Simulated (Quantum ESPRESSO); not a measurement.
# Atoms in Cu₂HgGeSe₄

Cu₂HgGeSe₄ (space group I4̄2m, No. 121); a = 5.861 Å and c = 11.203 Å. The picture shows the structure after relaxing cell and atoms with PBE in Quantum ESPRESSO.

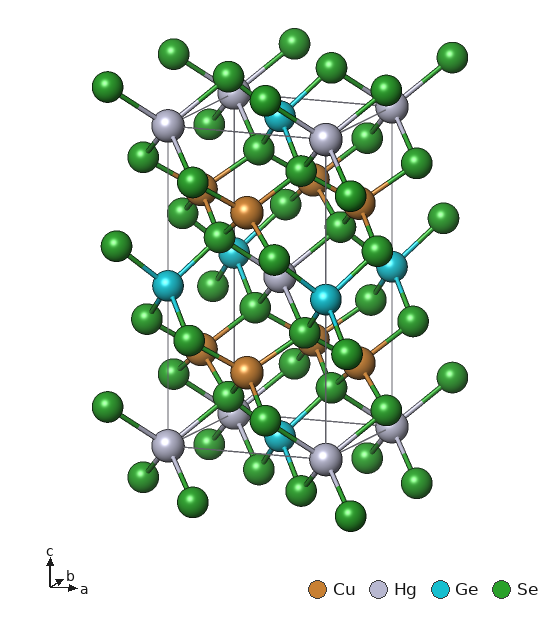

The frame is the conventional cell. Atoms beyond the cell are drawn where they complete the neighbours of those inside.

Around each Cu lie four Se, at the corners of a distorted tetrahedron, 2.43 Å away. Around each Hg lie four Se, at the corners of a tetrahedron, 2.72 Å away. Around each Ge lie four Se, at the corners of a distorted tetrahedron, 2.45 Å away. The CuSe₄ tetrahedra share corners with one another. No two HgSe₄ tetrahedra have an atom in common. Each Se is bound to two Cu, one Ge and one Hg. Taken together, the bonds run through the whole crystal in three dimensions.

With 2 formula units in a cell of 384.8 Å³ the density is 6.18 g/cm³. Whether Cu₂HgGeSe₄ takes this structure at room conditions isn't tested here.

Cost of the run (Quantum ESPRESSO's pw.x, cell relaxation, PBE, Cu2HgGeSe4, 8 atoms, k-mesh 6×6×6, cutoff 612.3 eV): 11 min of wall time on 4 MPI ranks of Arm Neoverse V1, shared host.

[This study's Quantum ESPRESSO runs used version 7.5.]
